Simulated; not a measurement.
## Run report: SiH4, single-point calculation

System: SiH4.
Method: RKS BHLYP-D4/def2-TZVPP.

The geometry comes from this level: PBE0-D4/def2-TZVP.

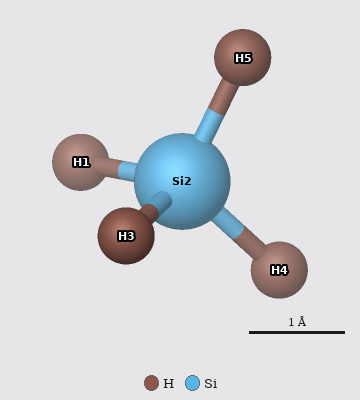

*The input geometry (ball-and-stick view, seen at a tilt; atoms are numbered from 1 in the order of the input).*

### The input
```yaml
crystal:
  periodic: [false, false, false]
  atoms:
    - {symbol: H, position_ang: [0.152535, 0.126493, -2.147225]}
    - {symbol: Si, position_ang: [0.358856, -1.262730, -2.628725]}
    - {symbol: H, position_ang: [1.179691, -2.011145, -1.643628]}
    - {symbol: H, position_ang: [-0.956862, -1.932207, -2.786734]}
    - {symbol: H, position_ang: [1.059928, -1.234201, -3.937176]}
basis:
  gaussian: {orbitals: def2-TZVPP}
hamiltonian: {xc: {name: BHLYP}, dispersion: d4}
```

Machine: 4 threads of Intel Xeon @ 2.50GHz, 180 GiB of memory available, shared host.

Launch command:
```bash
dft run in.yaml --threads 4 --pin off --events-out ev --progress --plain --max-ram 9574MiB
```

### Output
```
Functional definition: BHLYP
  name "BHLYP"
  cite "Becke, J. Chem. Phys. 98, 1372 (1993) doi:10.1063/1.464304"
  cite "Becke, Phys. Rev. A 38, 3098 (1988) doi:10.1103/PhysRevA.38.3098"
  cite "Lee, Yang & Parr, Phys. Rev. B 37, 785 (1988) doi:10.1103/PhysRevB.37.785"
  parameter a = 0.5
  exchange = (1 - a)*b88_x + a*exact_x
  correlation = lyp_c
546 factors; their error is unknown
mean field evaluation 1: about -7942.4122 eV, gradient 6.8e0 eV
mean field evaluation 2: about -7942.5768 eV, gradient 2.4e0 eV
mean field evaluation 4: about -7942.5917 eV, gradient 8.3e-2 eV
mean field evaluation 8: about -7942.6400 eV, gradient 1.6e-4 eV
mean field -7942.64003915 eV, -291.8866377239 hartree, gradient 4.8e-6 eV, S^2 0.000000; 0 other end points of the search recorded, 0 dependent functions left out
reference -7942.64018175 eV, -291.8866429645 hartree; 9, 9 occupied and 89, 89 virtual orbitals, 546 factors
Total energy: -7942.68776491 eV, -291.8883916134 hartree
```

### Results in brief

```tsv
quantity	value
outcome	converged
total energy	−7942.6878 eV
mean-field energy	−7942.6402 eV
dispersion energy	−0.0476 eV
SCF solution under orbital rotations	stable
wall time	0.76 s (CPU time 1.9 s)
peak memory	0.62 GiB
```
